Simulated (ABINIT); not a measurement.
# Quasiparticle gap of AlAs (F-43m) in ABINIT, part 3 of 3

How does a plane-wave GW calculation on AlAs (F-43m) run from the first input to the gap?

ABINIT 10.8.3; LDA and many-body steps on it, plane waves. Known limits of the many-body steps: not at the basis limit; exchange with frozen shells missing; no spin-orbit coupling; coarse k mesh.

So far. Step 4 (Empty states on the mesh, 4×4×4 mesh, 43 bands): On this mesh the gap is 1.351 eV. Step 5 (Screening, 4×4×4 mesh, 39 bands, screening to 106.1 eV): Local fields lower ε∞ by 11 %. On a Γ-centred mesh this coarse the value itself is usually too large, while a short band sum pulls it down.

## Step 6: Self-energy, 4×4×4 mesh, 39 bands, screening to 106.1 eV

The self-energy is evaluated for the states that the input lists, and the levels follow from it, in one-shot runs by the linearised quasiparticle equation.

This step: G0W0 on LDA, plane waves, norm-conserving pseudopotentials.

The input, run.abi:

```
acell 3*1.0 Angstrom
rprim 
  -0.000000000000 2.830400000000 2.830400000000
  2.830400000000 0.000000000000 2.830400000000
  2.830400000000 2.830400000000 0.000000000000
ntypat 2
znucl 13 33
natom 2
typat 1 2
xred 
  0.000000000000 0.000000000000 0.000000000000
  0.250000000000 0.250000000000 0.250000000000
pp_dirpath "pseudos"
pseudos "Al.upf, As.upf"
ecut 34
ngkpt 4 4 4
nshiftk 1
shiftk 0 0 0
kptopt 1
chksymbreak 0
istwfk *1
occopt 1
irdwfk 1
optdriver 4
nband 39
gwcalctyp 0
ecutsigx 34
symsigma 1
nkptgw 2
kptgw 
  0.0000000000 0.0000000000 0.0000000000
  0.5000000000 0.5000000000 0.0000000000
bdgw 
  7 13
  8 11
ecuteps 3.9
irdscr 1
ppmodel 1
indata_prefix "in"
outdata_prefix "out"
tmpdata_prefix "tmp"
```

The run is started by

```bash
$ OMP_NUM_THREADS=1 mpirun -n 4 abinit run.abi > log
```

Numbers of over 12 decimals in the logs are rounded to 6 here.

The program printed:

```text
.Version 10.8.3 of ABINIT. v10.8.2 released Aug 2026.

 Symmetries : space group F-4 3 m (#216); Bravais cF (face-center cubic)
[... echo of the input left out ...]
== DATASET  1 ==================================================================
-   mpi_nproc: 4, omp_nthreads: 1 (-1 if OMP is not activated)

--- !DatasetInfo
iteration_state: {dtset: 1, }
dimensions: {natom: 2, nkpt: 8, mband: 39, nsppol: 1, nspinor: 1, nspden: 1, mpw: 2914, }
cutoff_energies: {ecut:  34.0, pawecutdg:  -1.0, }
electrons: {nelect:   1.80000000E+01, charge:   0.00000000E+00, occopt:   1.00000000E+00, tsmear:   1.00000000E-02, }

 SIGMA: Calculation of the GW corrections

 Based on a program developped by R.W. Godby, V. Olevano, G. Onida, and L. Reining.
 Incorporated in ABINIT by V. Olevano, G.-M. Rignanese, and M. Torrent.
.Using double precision arithmetic ; gwpc =  8

[... cell and pseudopotentials left out ...]
--------------------------------------------------------------------------------

 ==== K-mesh for the wavefunctions ====
 Number of points in the irreducible wedge :     8
[... list of points left out ...]
 Together with 24 symmetry operations and time-reversal symmetry
 yields    64 points in the full Brillouin Zone.

 ==== Q-mesh for screening function ====
 Number of points in the irreducible wedge :     8
[... list of points left out ...]
 Together with 24 symmetry operations and time-reversal symmetry
 yields    64 points in the full Brillouin Zone.

 vcoul_init : cutoff-mode = AUXILIARY_FUNCTION
 q-points for optical limit:   1
     1)      0.000010    0.000020    0.000030
 setmesh: FFT mesh size selected  =    40x   40x   40
          total number of points  =        64000

 Number of electrons calculated from density =   18.0000; Expected =   18.0000
 average of density, n =  0.058817
 r_s =    1.5952
 omega_plasma =   23.3941 [eV]

 === KS Band Gaps ===
  >>>> For spin  1
   Minimum direct gap =   1.8347 [eV], located at k-point      :   0.0000  0.0000  0.0000
   Fundamental gap    =   1.3509 [eV], Top of valence bands at :   0.0000  0.0000  0.0000
                                       Bottom of conduction at :   0.5000  0.5000  0.0000
 SIGMA fundamental parameters:
 PLASMON POLE MODEL  1
 number of plane-waves for SigmaX                 2891
 number of plane-waves for SigmaC and W            113
 number of plane-waves for wavefunctions          2891
 number of bands                                    39
 number of independent spin polarizations            1
 number of spinorial components                      1
 number of k-points in IBZ                           8
 number of q-points in IBZ                           8
 number of symmetry operations                      24
 number of k-points in BZ                           64
 number of q-points in BZ                           64
 number of frequencies for dSigma/dE                 9
 frequency step for dSigma/dE [eV]                0.25
 number of omega for Sigma on real axis              0
 max omega for Sigma on real axis  [eV]           0.00
 zcut for avoiding poles [eV]                     0.10

 EPSILON^-1 parameters (SCR file):
 dimension of the eps^-1 matrix on file            113
 dimension of the eps^-1 matrix used               113
 number of plane-waves for wavefunctions          2891
 number of bands                                    39
 number of q-points in IBZ                           8
 number of frequencies                               2
 number of real frequencies                          1
 number of imag frequencies                          1

 matrix elements of self-energy operator (all in [eV])

 Perturbative Calculation

--- !SelfEnergy_ee
iteration_state: {dtset: 1, }
kpoint     : [   0.000,    0.000,    0.000, ]
spin       : 1
KS_gap     :    1.835
QP_gap     :    2.879
Delta_QP_KS:    1.044
data: !SigmaeeData |
     Band     E0 <VxcDFT>   SigX SigC(E0)      Z dSigC/dE  Sig(E)    E-E0       E
        7   3.709 -12.770 -15.317   1.958   0.785  -0.274 -13.232  -0.462   3.247
        8   3.709 -12.770 -15.317   1.958   0.785  -0.274 -13.232  -0.462   3.247
        9   3.709 -12.770 -15.317   1.958   0.785  -0.274 -13.232  -0.462   3.247
       10   5.544 -11.842  -7.656  -3.451   0.792  -0.262 -11.260   0.583   6.126
       11   7.973  -9.499  -4.835  -3.985   0.785  -0.273  -8.966   0.533   8.506
       12   7.973  -9.499  -4.835  -3.985   0.785  -0.273  -8.966   0.533   8.506
       13   7.973  -9.499  -4.835  -3.985   0.785  -0.273  -8.966   0.533   8.506

--- !SelfEnergy_ee
iteration_state: {dtset: 1, }
kpoint     : [   0.500,    0.500,    0.000, ]
spin       : 1
KS_gap     :    3.523
QP_gap     :    4.497
Delta_QP_KS:    0.974
data: !SigmaeeData |
     Band     E0 <VxcDFT>   SigX SigC(E0)      Z dSigC/dE  Sig(E)    E-E0       E
        8   1.536 -11.442 -14.619   2.417   0.770  -0.298 -12.028  -0.586   0.950
        9   1.536 -11.442 -14.619   2.417   0.770  -0.298 -12.028  -0.586   0.950
       10   5.060  -8.534  -4.576  -3.474   0.801  -0.248  -8.146   0.388   5.447
       11   5.922  -9.156  -5.076  -3.454   0.798  -0.252  -8.656   0.500   6.422

== END DATASET(S) ==============================================================
================================================================================

 -outvars: echo values of variables after computation  --------
           etotal      0.0000000000E+00
            nband          39
             nkpt           8
          spgroup         216
 [... the other variables as echoed above ...]

 Calculation completed.
```

Run time: 4.1 s. Hardware: 4 MPI ranks of Intel Xeon Platinum 8375C at 2.90GHz (Ice Lake), shared host; peak memory 0.53 GiB; 16 s of CPU time.

This step gave:

```yaml
g0w0_gap_on_the_points_computed: 2.2 eV
starting_gap_on_the_mesh: 1.351 eV
k_of_the_valence_top: 0, 0, 0
k_of_the_conduction_bottom: 0.5, 0.5, 0
z_at_the_valence_top: 0.785
z_at_the_conduction_bottom: 0.801
least_direct_g0w0_gap_on_the_computed_points: 2.879 eV
```

The gap on the mesh goes from 1.35 eV to 2.20 eV, a correction of +0.85 eV.

Limits: finite bands, cutoff and mesh; exchange with frozen shells missing; no spin-orbit coupling; coarse k mesh. v1 is the top filled band, c1 the lowest empty one. Levels before and after the correction, in eV, zero at the valence-band top of each column:

|  | conduction bottom | valence top |
| --- | --- | --- |
| Kohn-Sham | 1.35 | 0.00 |
| G0W0 | 2.20 | 0.00 |

|  | level | energy (eV) |
| --- | --- | --- |
| Kohn-Sham | Γ v3-v1 | 0.000 |
| Kohn-Sham | Γ c1 | 1.835 |
| Kohn-Sham | Γ c2-c4 | 4.264 |
| Kohn-Sham | (0.5 0.5 0) v2-v1 | -2.173 |
| Kohn-Sham | (0.5 0.5 0) c1 | 1.351 |
| Kohn-Sham | (0.5 0.5 0) c2 | 2.213 |
| G0W0 | Γ v3-v1 | 0.000 |
| G0W0 | Γ c1 | 2.879 |
| G0W0 | Γ c2-c4 | 5.259 |
| G0W0 | (0.5 0.5 0) v2-v1 | -2.297 |
| G0W0 | (0.5 0.5 0) c1 | 2.200 |
| G0W0 | (0.5 0.5 0) c2 | 3.175 |

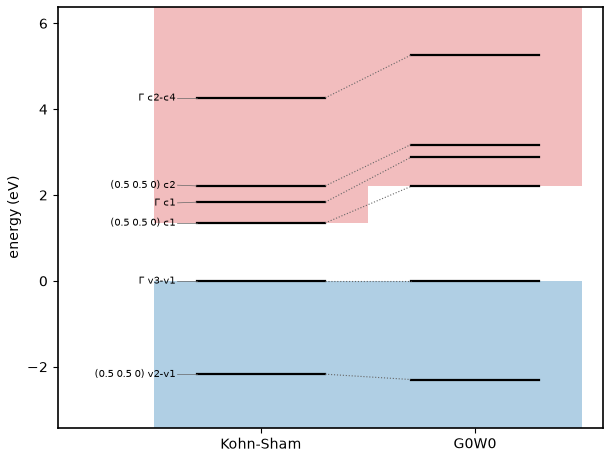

Levels before and after the correction. Shaded: valence and conduction bands.

## Step 7: Where the time went

Times are wall times on 4 MPI ranks of Intel Xeon Platinum 8375C at 2.90GHz (Ice Lake), shared host, good to a factor of about two.

| step | time | share | memory (GiB) |
| --- | --- | --- | --- |
| ground state | 9.9 s | 19 % | 0.32 |
| bands along the symmetry lines | 17 s | 33 % | 0.31 |
| empty states on the mesh | 13 s | 26 % | 0.3 |
| screening | 7.3 s | 14 % | 0.51 |
| self-energy | 4.1 s | 8 % | 0.53 |

## Step 8: What came out

```
LDA gap              : 1.35 eV, indirect
G0W0 gap on the mesh : 2.20 eV
GW settings          : 4×4×4 mesh, 39 bands, screening to 106.1 eV, Godby-Needs plasmon pole
known limits         : not at the basis limit; exchange with frozen shells missing; no spin-orbit coupling; coarse k mesh
```

**Reading.** G0W0 moves the gap on the mesh from 1.35 eV to 2.20 eV (+0.85 eV), with Z of 0.79 and 0.80 at the edges. Local fields lower the RPA ε∞ on this mesh from 17.67 to 15.76; a Γ-centred mesh this coarse tends to raise both, most where the direct gap is narrow, while a short band sum lowers them. Only 2 of the mesh's irreducible points were corrected, so a valley elsewhere could overtake. Against experiment, by G0W0@LDA: the direct gap of 2.88 eV lies −0.14 eV from the measured 3.018 eV (direct, 300 K, quoted 2023). An exciton line or allowed optical edge lies below the quasiparticle gap by the binding energy; a forbidden edge can push the onset above it. The calculation has static nuclei and no excitons; a measured gap holds zero-point and thermal motion, which mostly lowers it. Bands and cutoff are finite, so the gap is not at the basis limit. The miss can reach some tenths of an eV and take either sign; the mesh is an error of its own. In the G0W0 run levels were corrected at 2 k points alone, so a gap called «on the mesh» is the least over those, and an edge elsewhere would be missed. The 4×4×4 mesh is coarse for this cell, which bears on the long-range parts of exchange and screening. The norm-conserving file of at least one element keeps a d shell over frozen s and p shells of the same row. Exchange with those shells is missing from the self-energy, an error of 0.3 to 0.9 eV in cases checked, whose sign depends on which edge lies on those atoms. The many-body steps are scalar-relativistic: spin-orbit coupling is not in them.

[Paths, hosts, dates, memory and timing lines, banners, echoed tables and standing remarks are left out of the program output.]

[Logs are printed without paths, hosts, clocks, repeated set-up lines and the standing remarks that a program may print on its own settings, such as how far it seeks lower states.]

[Runs of the session that timed out or met a known fault of the program may be left out.]

[Hosts, paths, dates, database ids (printed as entryN), source tags and the programs' standing remarks are cut or masked in the printed files.]

[G0W0 gaps are taken among the corrected bands and points alone; a level outside them can change the order at an edge.]

[Where the unnamed code stands beside ABINIT at settings called matched, ABINIT's density can come from a denser mesh and the files from another edition; pairs whose starting gaps differed by over 0.03 eV were left out, so agreement reads better than it is.]
